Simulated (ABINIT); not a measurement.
# Band structure of PtS₂

PtS₂ in the trigonal space group P3̄m1, with a = 3.549 Å and c = 5.597 Å. The plot shows bands calculated in ABINIT with the LDA functional (a plane-wave cutoff of 925 eV). Dots are the computed points. Zero is the top of the valence band.

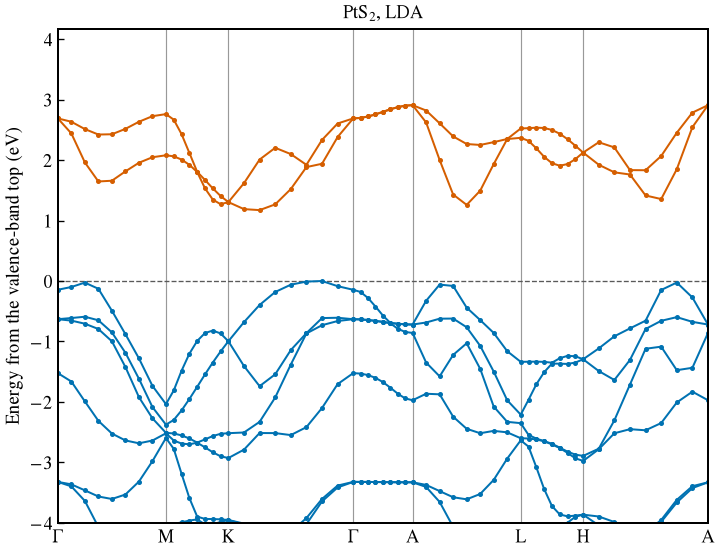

On the lines shown, the highest filled state is between Γ and K (about 25 % of the way from Γ), the lowest empty one between K and Γ (about 25 % of the way from K). That makes an indirect gap of 1.17 eV. Vertical transitions start at 1.45 eV, between K and Γ (about 38 % of the way from K). Gaps from LDA tend to fall short of measured ones, often by a third or more. Spin–orbit coupling is left out; with Pt in the crystal it would split and shift some of these bands, gaps included.

| point | highest filled (eV) | lowest empty (eV) | difference (eV) |
| --- | --- | --- | --- |
| Γ | −0.14 | 2.69 | 2.83 |
| M | −2.04 | 2.08 | 4.12 |
| K | −1.00 | 1.31 | 2.30 |
| A | −0.72 | 2.91 | 3.63 |
| L | −1.34 | 2.37 | 3.71 |
| H | −1.29 | 2.12 | 3.42 |

Wall times in the study that this comes from, which may hold more runs than are used here (ABINIT, LDA, PtS2, 3 atoms, cutoff 34 Ha), all on 4 MPI ranks of Arm Neoverse N1, shared host:

| run | k-mesh | wall time |
| --- | --- | --- |
| SCF | 6×6×4 | 37 s |
| bands | – | 52 s |

Each time is that of one step. Some steps read the files of earlier runs, which need not all be listed here.
